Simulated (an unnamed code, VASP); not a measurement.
## Cross-check of CdS (Greenockite) between VASP and the unnamed code

One calculation is typed for both programs; each brings its own data sets and cutoff. How far apart do they land?

Main program and level: unnamed code; plane waves, with VASP 6.6.1 beside it; relaxation of cell and atoms at PBE.

The database entry behind the starting cell differs from later determinations by our own check (about 0.35 % long), so it need not match the best structure at ambient conditions.

### 1. Starting point

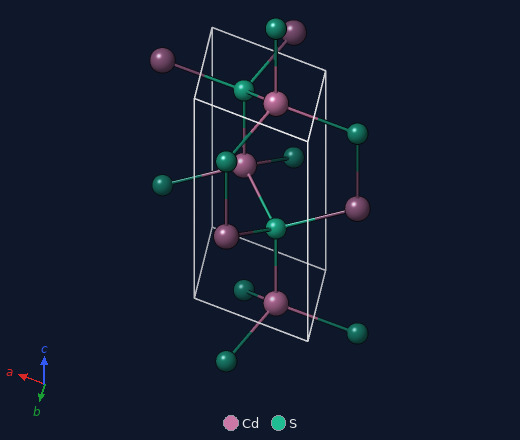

Start, viewed from a free direction; cadmium pink, sulfur teal. Some periodic images of atoms are drawn too.

### 2. The unnamed code: relaxation of cell and atoms, PBE

The unnamed code runs on its default PAW (the set named soft_2) files.

The relaxed volume is the usual yardstick between codes: its relative difference is about their pressure difference at one cell divided by the bulk modulus.

File input.yaml:

```yaml
crystal:
  lattice:
    - [4.1910917813, 0.0, 0.0]
    - [-2.0955458907, 3.6295919522, 0.0]
    - [0.0, 0.0, 6.8037073086]
  atoms:
    - { symbol: Cd, position: [0.6666666667, 0.3333333333, 0.5] }
    - { symbol: Cd, position: [0.3333333333, 0.6666666667, 0.0] }
    - { symbol: S, position: [0.6666666667, 0.3333333333, 0.875] }
    - { symbol: S, position: [0.3333333333, 0.6666666667, 0.375] }
hamiltonian:
  xc: pbe
  pseudopotentials: { kind: paw }
kpoints:
  mp_grid: { grid: [6, 6, 4] }
scf:
  occupations: { method: gaussian, width: 0.03 }
relax:
  f_tol: 0.01
  max_steps: 60
  cell: { stress_tol: 0.05 }
output:
  forces: true
  stress: true
  write_density: true
  write_potential: true
  elf: true
  volumetric_format: npy
```

Launch:

```bash
> dft run input.yaml --threads 4 --pin off --max-ram 9216MiB --backend cpu --events-out ev --progress --plain --runs-dir out
```

Numbers of over 12 decimals in the logs are rounded to 6 here.

The log of the run:

```text
Engine: dft, aarch64-unknown-linux-gnu
Pseudopotentials: kind: paw
Pseudopotential: Cd, paw, valence charge 20, recommended cutoff 420 eV (normal), Cd.paw
Pseudopotential: S, paw, valence charge 6, recommended cutoff 420 eV (normal), S.paw
Functional definition: PBE
  parameter kappa = 0.804
  parameter beta = 0.066725
  exchange = pbe_x(kappa = kappa, mu = beta*pi^2/3)
  correlation = pbe_c(beta = beta)
Crystal: 4 atoms, lattice volume = 103.498 Å³
Basis set: ecut = 420 eV, 1985 PW (Γ), exchange–correlation on 60×60×96 points (8 copies of the dense FFT grid, shifted against one another)
Bands: 32, of which v1, the nominal top of the filled ones, is band 26 counted from 1 (25 counted from 0)
Symmetry: 12 space group operations
Space group: P63mc (ITA 186), of the structure as read, at distance tolerance 4.7e-5 Å
k-points: 21 of 144 (time reversal used)
Non-local potential: Cd, projectors of the file, l = 0: 3, l = 1: 2, l = 2: 2, l = 3: 1
Non-local potential: S, projectors of the file, l = 0: 2, l = 1: 2, l = 2: 2
PAW form: soft (Blöchl's): semilocal exchange-correlation on the pseudo side does not see the compensation charge
PAW one-centre angular grid: Cd, 590 points (default); XC on 64 Gauss nodes
PAW one-centre angular grid: S, 110 points (default); XC on 64 Gauss nodes
Initial density: superposition of atomic densities (neutral atoms: chi_scale 0, normalization atom), corrected by the library's trained network
Initial wavefunctions: pseudopotential atomic-orbital guess
Functional: x = pbe(κ = 0.804, μ = 0.219515), c = pbe(β = 0.066725)
SCF iter   1: F=—  HF=-18315.656959 eV  |F-HF|=—  |Δ(HF+E_count)|=         —  Δρ=5.87e-4  dr2=4.81e-4  ethr=1.77e-3  ⟨swp⟩=6.2  Hψ=2732  notcnv=0
preconditioner: auto → Resta (q_TF=auto, 2.433 Å⁻¹)  ε∞=4.6  [insulator: Δε(μ)=1.118 eV  Ē_g=11.507 eV  σ=0.030 eV  W_gap=1.00  n_scr=22 (ndim 8)  ℏωp=21.9 eV  f_vac=0.140  D(μ)=0.00/eV (n_scr^D=0)  ε∞_Penn≈4.6]
SCF iter   2: F=—  HF=-18315.658480 eV  |F-HF|=—  |Δ(HF+E_count)|=   1.52e-3  Δρ=3.21e-4  dr2=1.38e-4  ethr=9.26e-7  ⟨swp⟩=2.9  Hψ=1528  notcnv=0  defer=2
SCF iter   3: F=—  HF=-18315.658535 eV  |F-HF|=—  |Δ(HF+E_count)|=   5.53e-5  Δρ=1.05e-4  dr2=8.50e-6  ethr=2.66e-7  ⟨swp⟩=2.0  Hψ=1014  notcnv=0  defer=2
SCF iter   4: F=—  HF=-18315.658622 eV  |F-HF|=—  |Δ(HF+E_count)|=   8.64e-5  Δρ=4.85e-5  dr2=2.23e-6  ethr=1.64e-8  ⟨swp⟩=2.4  Hψ=984  notcnv=0  defer=2
SCF iter   5: F=—  HF=-18315.658626 eV  |F-HF|=—  |Δ(HF+E_count)|=   4.25e-6  Δρ=1.13e-5  dr2=1.80e-7  ethr=4.29e-9  ⟨swp⟩=2.0  Hψ=1014  notcnv=0  defer=2
SCF iter   6: F=-18315.658626 eV  HF=-18315.658626 eV  |F-HF|=2.16e-8  |Δ(HF+E_count)|=   2.14e-7  Δρ=4.31e-6  dr2=2.92e-8  ethr=1.92e-10  ⟨swp⟩=8.3  Hψ=3834  notcnv=0
SCF 1 converged in 6 iterations: F = -18315.658626 eV  dr2 = 2.92e-8
  greatest PAW one-centre occupation: 1.000 electrons in one spin orbital (limit 2), on the Cd atom at site 0 (counted from 0), in its partial waves of l = 0
relax step   1: F+E_penalty+E_count = -18315.65862637 eV  Δ(F+E_penalty+E_count) = +0.000e0 eV  max|allowed force component| = 6.141e-2 eV/Å  Δτ_max = 0.0000 Å  P = +0.342 GPa  Ω = 103.498 Å³  (6 SCF iters, dr2 threshold 1.00e-7 eV, accepted)
[...]
relax step   2: F+E_penalty+E_count = -18315.65994406 eV  Δ(F+E_penalty+E_count) = -1.318e-3 eV  max|allowed force component| = 2.275e-2 eV/Å  Δτ_max = 0.0025 Å  P = -0.015 GPa  Ω = 104.178 Å³  energy of the carried Pulay correction = -1.482e-4 eV  (4 SCF iters, dr2 threshold 4.00e-7 eV, accepted)
[...]
relax step   3: F+E_penalty+E_count = -18315.66006374 eV  Δ(F+E_penalty+E_count) = -1.197e-4 eV  max|allowed force component| = 5.042e-3 eV/Å  Δτ_max = 0.0020 Å  P = -0.009 GPa  Ω = 104.168 Å³  energy of the carried Pulay correction = -1.461e-4 eV  (5 SCF iters, dr2 threshold 3.23e-8 eV, accepted)
[...]
relax step   4: F+E_penalty+E_count = -18315.66020701 eV  Δ(F+E_penalty+E_count) = -1.433e-4 eV  max|allowed force component| = 5.044e-3 eV/Å  Δτ_max = 0.0000 Å  P = -0.010 GPa  Ω = 104.168 Å³  stress off target by 1.30e-2 GPa  SCF on the basis re-selected at this cell (its energy is not comparable with the rows above)  (5 SCF iters)
basis re-selected at this cell: Δ(F+E_penalty+E_count) = -1.433e-4 eV, ΔP = -0.001 GPa vs the last step (what re-selecting the basis moved, of the pressure what is left beyond the Pulay correction that the steps carried, after the strain that the cell walked since its last selection, with what the two solves' SCF thresholds leave and, on support functions, any second-order correction that the steps lacked; it is no m [...]
SCF converged after 5 iterations
Free energy (F): -18315.660207 eV
Harris-Foulkes:  -18315.660207 eV  (|F-HF|=0.00e0)
Internal energy: -18315.660207 eV  (E = F + TS)
E sigma→0 (E₀):  -18315.660207 eV
Fermi energy:    6.798677 eV
--- Per-component energies (eV) ---
  E_band       = -1041.666140
  E_kinetic    = 1221.725622
  E_local      = -8178.076389  (includes V_loc(G=0)·N_el)
  E_nonlocal   = 124.440328
  E_hartree    = 3749.147594
  E_xc         = -546.794395
  E_vxc        = -616.860144  (∫ρ·V_xc dr)
  E_paw        = -9367.868893  (= ΣΔE_a)
  E_vpaw       = -1091.190650  (= ΣTr[D̂ρ^β])
  E_aug_tail   = 0.000030  (compensation charges beyond the density's cutoff)
  E_ewald      = -5318.234104
  E_smearing   = -0.000000  (= −TS)
  E_closure    = 0.000000  (closes the sum)
  Σ components = -18315.660207   (vs F -18315.660207, Δ=0.00e0)
--- Forces (eV/Å), atoms counted from 1 ---
  atom   1  Cd    -0.00000000     0.00000000    -0.00504336
  atom   2  Cd     0.00000000    -0.00000000    -0.00504336
  atom   3  S      0.00000000     0.00000000     0.00504420
  atom   4  S     -0.00000000    -0.00000000     0.00504420
  max |Σ_I F_I| component: 1.67e-6 eV/Å
--- Stress (GPa, compression-positive) ---
       -0.013020      -0.000000      -0.000000
       -0.000000      -0.013020       0.000000
       -0.000000       0.000000      -0.003238
  P = ⅓ Tr σ = -0.0098 GPa (-0.098 kbar)
--- Band table (eV; the first three rows and the last of 21) ---
  k-point 0: bands = [... 22 lower, 5.5500, 6.2031, 6.2433, 6.2433, 7.3535, 8.9813, 12.7117, 12.7117, ... 2 higher]
  k-point 1: bands = [... 22 lower, 5.6460, 5.6460, 6.1358, 6.1358, 8.2305, 9.0473, 12.5208, 12.7809, ... 2 higher]
  k-point 2: bands = [... 22 lower, 5.8852, 5.8852, 5.8852, 5.8852, 8.9980, 8.9980, 12.3560, 12.3560, ... 2 higher]
  k-point 20: bands = [... 22 lower, 4.0065, 4.0065, 5.2151, 5.2151, 10.5435, 10.5435, 12.3406, 12.3406, ... 2 higher]
--- Relaxed structure (3 steps of the walk, 3 accepted, 1 SCFs on fresh bases) ---
  F+E_penalty+E_count = -18315.66020701 eV   max|allowed force component| = 5.044e-3 eV/Å   (the final SCF, on the basis selected at the relaxed cell)
  cell:  # Å, volume = 104.1679 Å³
    - [4.196428, 2.890432863278041e-11, -1.0348249227081404e-18]
    - [-2.098214, 3.634213, 4.803869503619894e-19]
    - [-1.6799073504333883e-18, 0, 6.830361]
  atoms:
    - { symbol: Cd, position: [0.666667, 0.333333, 0.499337] }
    - { symbol: Cd, position: [0.333333, 0.666667, -0.000663286] }
    - { symbol: S, position: [0.666667, 0.333333, 0.875663] }
    - { symbol: S, position: [0.333333, 0.666667, 0.375663] }
```

It took 5.2 s on 4 threads of Arm Neoverse V2, shared host; peak memory 0.37 GiB; 19 s of CPU time.

### 3. VASP: relaxation of cell and atoms, PBE

The same cell, functional, mesh and smearing now go to VASP, with its own data sets and cutoff.

Lines of VASP's logs that name or quote its potential files are left out.

File INCAR:

```
SYSTEM = CdS
PREC = Accurate
ENCUT = 450
EDIFF = 1E-06
NELM = 100
ISMEAR = 0
SIGMA = 0.03
LREAL = .FALSE.
ALGO = Normal
GGA = PE
NBANDS = 24
LORBIT = 11
LWAVE = .FALSE.
LCHARG = .FALSE.
KPAR = 4
IBRION = 2
NSW = 50
ISIF = 3
EDIFFG = -0.006
```

File POSCAR:

```
CdS
1.0
    4.1910917813      0.0000000000      0.0000000000
   -2.0955458907      3.6295919522      0.0000000000
    0.0000000000      0.0000000000      6.8037073086
Cd S
2 2
Direct
    0.6666666667      0.3333333333      0.5000000000
    0.3333333333      0.6666666667      0.0000000000
    0.6666666667      0.3333333333      0.8750000000
    0.3333333333      0.6666666667      0.3750000000
```

File KPOINTS:

```
Automatic mesh
0
Gamma
6 6 4
0 0 0
```

The projector-augmented-wave data sets are Cd and S (PBE family, release 64).

Launch:

```bash
> mpirun -np 4 vasp_std
```

The log of the run:

```text
[banner, memory and clock lines left out]
running    4 mpi-ranks, on    1 nodes
 distrk:  each k-point on    1 cores,    4 groups
 distr:  one band on    1 cores,    1 groups

 POSCAR found type information on POSCAR CdS
 POSCAR found :  2 types and       4 ions
 LDA part: xc-table for (Slater+PW92), standard interpolation
 POSCAR, INCAR and KPOINTS ok, starting setup
 FFT: planning ... GRIDC
 FFT: planning ... GRID_SOFT
 FFT: planning ... GRID
 WAVECAR not read
 entering main loop
       N       E                     dE             d eps       ncg     rms          rms(c)
DAV:   1     0.226385695854E+03    0.22639E+03   -0.16448E+04  1008   0.122E+03
DAV:   2    -0.194110142570E+01   -0.22833E+03   -0.22172E+03  1144   0.319E+02
DAV:   3    -0.132882504585E+02   -0.11347E+02   -0.11312E+02  1256   0.729E+01
DAV:   4    -0.133917779334E+02   -0.10353E+00   -0.10351E+00  1176   0.684E+00
DAV:   5    -0.133937204178E+02   -0.19425E-02   -0.19424E-02  1256   0.896E-01    0.105E+01
DAV:   6    -0.123122791653E+02    0.10814E+01   -0.22672E+00  1320   0.150E+01    0.840E+00
DAV:   7    -0.122951527459E+02    0.17126E-01   -0.74956E-01  1120   0.476E+00    0.398E+00
DAV:   8    -0.122932214250E+02    0.19313E-02   -0.92643E-02  1152   0.308E+00    0.489E-01
DAV:   9    -0.122914186825E+02    0.18027E-02   -0.17418E-02  1320   0.161E+00    0.140E-01
DAV:  10    -0.122916962234E+02   -0.27754E-03   -0.13817E-03  1152   0.358E-01    0.117E-01
DAV:  11    -0.122918218199E+02   -0.12560E-03   -0.21376E-04  1288   0.103E-01    0.977E-02
DAV:  12    -0.122918466330E+02   -0.24813E-04   -0.15538E-04  1072   0.723E-02    0.176E-02
DAV:  13    -0.122918468991E+02   -0.26605E-06   -0.13164E-05  1264   0.281E-02    0.777E-03
DAV:  14    -0.122918479279E+02   -0.10289E-05   -0.27075E-06   896   0.142E-02    0.880E-03
DAV:  15    -0.122918476378E+02    0.29015E-06   -0.42928E-07   864   0.354E-03
   1 F= -.12291848E+02 E0= -.12291848E+02  d E =-.122918E+02
[... from here on, the cycles between the ionic steps are left out ...]
   2 F= -.12294025E+02 E0= -.12294025E+02  d E =-.217700E-02
   3 F= -.12294144E+02 E0= -.12294144E+02  d E =-.229609E-02
   4 F= -.12294144E+02 E0= -.12294144E+02  d E =-.229635E-02
   5 F= -.12294142E+02 E0= -.12294142E+02  d E =-.229422E-02
   6 F= -.12294190E+02 E0= -.12294190E+02  d E =-.481032E-04
   7 F= -.12294191E+02 E0= -.12294191E+02  d E =-.493741E-04
   8 F= -.12294187E+02 E0= -.12294187E+02  d E =-.453272E-04
   9 F= -.12294192E+02 E0= -.12294192E+02  d E =-.499127E-04
  10 F= -.12294192E+02 E0= -.12294192E+02  d E =-.501345E-04
 curvature:  -0.33 expect dE=-0.990E-05 dE for cont linesearch -0.113E-06
 trial: gam= 0.32006 g(F)=  0.252E-05 g(S)=  0.274E-04 ort =-0.557E-05 (trialstep = 0.101E+01)
 search vector abs. value=  0.357E-04
 bond charge predicted
       N       E                     dE             d eps       ncg     rms          rms(c)
DAV:   1    -0.122942756560E+02   -0.83584E-04   -0.71849E-03  1024   0.548E-01    0.461E-02
DAV:   2    -0.122942304399E+02    0.45216E-04   -0.12717E-04  1232   0.105E-01    0.225E-02
DAV:   3    -0.122942154014E+02    0.15038E-04   -0.23148E-05  1176   0.371E-02    0.120E-02
DAV:   4    -0.122942138019E+02    0.15996E-05   -0.40723E-06  1144   0.165E-02    0.434E-03
DAV:   5    -0.122942138162E+02   -0.14297E-07   -0.41539E-07   528   0.656E-03
  11 F= -.12294214E+02 E0= -.12294214E+02  d E =-.218272E-04
 trial-energy change:   -0.000022  1 .order   -0.000023   -0.000028   -0.000017
 step:   2.6135(harm=  2.6135)  dis= 0.00120  next Energy=   -12.294229 (dE=-0.368E-04)
 reached required accuracy - stopping structural energy minimisation
```

OUTCAR, selected parts (step 3):

```text
ion  position               nearest neighbor table
   1  0.667  0.333  0.500-   3 2.55   4 2.56   4 2.56   4 2.56
   2  0.333  0.667  0.000-   4 2.55   3 2.56   3 2.56   3 2.56
   3  0.667  0.333  0.875-   1 2.55   2 2.56   2 2.56   2 2.56
   4  0.333  0.667  0.375-   2 2.55   1 2.56   1 2.56   1 2.56

  LATTYP: Found a hexagonal cell.
 ALAT       =     4.1910917813
 C/A-ratio  =     1.6233734940

 Subroutine GETGRP returns: Found 12 space group operations
 (whereof  6 operations were pure point group operations)

The static configuration has the point symmetry C_3v.
 The point group associated with its full space group is C_6v.

 Found     21 irreducible k-points:

   k-points           NKPTS =     21   k-points in BZ     NKDIM =     21   number of bands    NBANDS=     24

   dimension x,y,z NGX =    30 NGY =   30 NGZ =   48
   dimension x,y,z NGXF=    60 NGYF=   60 NGZF=   96

   ENCUT  =  450.0 eV  33.07 Ry    5.75 a.u.   7.25  7.25 11.77*2*pi/ulx,y,z

   NELECT =      36.0000    total number of electrons

 k-points in reciprocal lattice and weights: Automatic mesh
   0.00000000  0.00000000  0.00000000       0.007
   0.16666667  0.00000000  0.00000000       0.042
   0.33333333  0.00000000  0.00000000       0.042
   0.50000000  0.00000000  0.00000000       0.021
   0.16666667  0.16666667  0.00000000       0.042
   0.33333333  0.16666667  0.00000000       0.083
   0.33333333  0.33333333  0.00000000       0.014
   0.00000000  0.00000000  0.25000000       0.014
   0.16666667  0.00000000  0.25000000       0.083
[...]
0.33333333  0.16666667  0.50000000       0.083
   0.33333333  0.33333333  0.50000000       0.014

 average (electrostatic) potential at core
       1 -39.6206       2 -39.6206       3 -89.4756       4 -89.4756

 E-fermi :   1.0766

 k-point     1 :       0.0000    0.0000    0.0000
  band No.  band energies     occupation
    ...
     14       0.2029      2.00000
     15       0.2029      2.00000
     16       0.8511      2.00000
     17       0.8931      2.00000
     18       0.8931      2.00000
     19       1.9961      0.00000
     20       3.6311      0.00000
     21       7.3766      0.00000
     22       7.3766      0.00000
     23       7.6603      0.00000
    ...

 k-point     2 :       0.1667    0.0000    0.0000
  band No.  band energies     occupation
    ...
     14      -0.7101      2.00000
     15      -0.2775      2.00000
     16      -0.0875      2.00000
     17       0.6686      2.00000
     18       0.7204      2.00000
     19       3.1271      0.00000
     20       4.4646      0.00000
     21       6.6706      0.00000
     22       7.6795      0.00000
     23       7.7241      0.00000
    ...

 k-point     3 :       0.3333    0.0000    0.0000
  band No.  band energies     occupation
    ...
     14      -1.8906      2.00000
     15      -1.4932      2.00000
     16      -0.5920      2.00000
     17       0.1432      2.00000
     18       0.3736      2.00000
     19       4.2041      0.00000
     20       4.8684      0.00000
     21       6.2456      0.00000
     22       7.0374      0.00000
     23       7.9689      0.00000
    ...

  Total        0.0196707      0.0196707     -0.0167468     -0.0000000      0.0000000     -0.0000000
  in kB        0.3017886      0.3017886     -0.2569303     -0.0000000      0.0000000     -0.0000000
  external PRESSURE =       0.1155490 kB  Pullay stress =       0.0000000 kB

  energy-cutoff  :      450.00
  volume of cell :      104.43
      direct lattice vectors                 reciprocal lattice vectors
     4.198704643 -0.000000000  0.000000000     0.238168694  0.137506759  0.000000000
    -2.099352322  3.636184884 -0.000000000     0.000000000  0.275013519  0.000000000
     0.000000000 -0.000000000  6.840170897    -0.000000000 -0.000000000  0.146195178

 POSITION                                       TOTAL-FORCE (eV/Angst)
 -----------------------------------------------------------------------------------
      2.09935      1.21206      3.41600        -0.000000      0.000000     -0.002716
     -0.00000      2.42412      6.83609        -0.000000      0.000000     -0.002716
      2.09935      1.21206      5.98923         0.000000     -0.000000      0.002716
     -0.00000      2.42412      2.56915         0.000000     -0.000000      0.002716
 -----------------------------------------------------------------------------------
    total drift:                               -0.000000     -0.000000     -0.000364

  FREE ENERGIE OF THE ION-ELECTRON SYSTEM (eV)
  ---------------------------------------------------
  free  energy   TOTEN  =       -12.2942138162 eV

  energy  without entropy=      -12.2942138162  energy(sigma->0) =      -12.29421382

 reached required accuracy - stopping structural energy minimisation

 total charge
# of ion       s       p       d       tot
------------------------------------------
    1        0.416   0.297   9.565  10.277
    2        0.416   0.297   9.565  10.277
    3        1.325   2.383   0.000   3.707
    4        1.325   2.383   0.000   3.707
--------------------------------------------------
tot          3.481   5.359  19.129  27.969

[... 3 further parts left out ...]
```

### 4. Comparison

Known differences besides the PAW data sets themselves: both relaxations stop at a tolerance, which leaves soft axes loose, and VASP keeps its plane-wave basis; the data sets hold 52 valence electrons in the unnamed code (default PAW (the set named soft_2) files) and 36 in VASP; the cutoff is 420 eV in the unnamed code and 450 eV in VASP; VASP leaves aspherical gradient terms in its spheres out (LASPH is not set), the unnamed code keeps them; the unnamed code adds a Pulay correction to the stress that steers its cell, VASP none. Total energies have different zeros and are not compared.

Compared:

```tsv
quantity	unnamed code	VASP	difference
volume (Å³)	104.17	104.43	-0.25 %
edge a after relaxation, in the typed setting (Å)	4.196	4.199	-0.05 %
edge c after relaxation, in the typed setting (Å)	6.830	6.840	-0.14 %
```

The walks stopped with -0.01 GPa left in the unnamed code and 0.01 GPa in VASP; each walk ends within a tolerance, so the volume difference is uncertain by about these residues over the bulk modulus, most in soft cells.

### 5. Results

```json
{"difference in volume (relaxation of cell and atoms, PBE)": "-0.25 %"}
```

In words: The difference in volume is -0.25 % (relaxation of cell and atoms, PBE), within the 1.2 % picked in this series as the mark of a large difference, as far as the stopping tolerances let one tell. Differences of this kind measure data sets and numerical settings, not the functional's error against experiment.

[Lines on the potential files, build, host, timing and source positions are cut from VASP's logs without a mark.]

[Logs are printed without paths, hosts, clocks, repeated set-up lines and the standing remarks that a program may print on its own settings, such as how far it seeks lower states.]

[Hosts, paths, dates, database ids (printed as entryN), source tags and the programs' standing remarks are cut or masked in the printed files.]
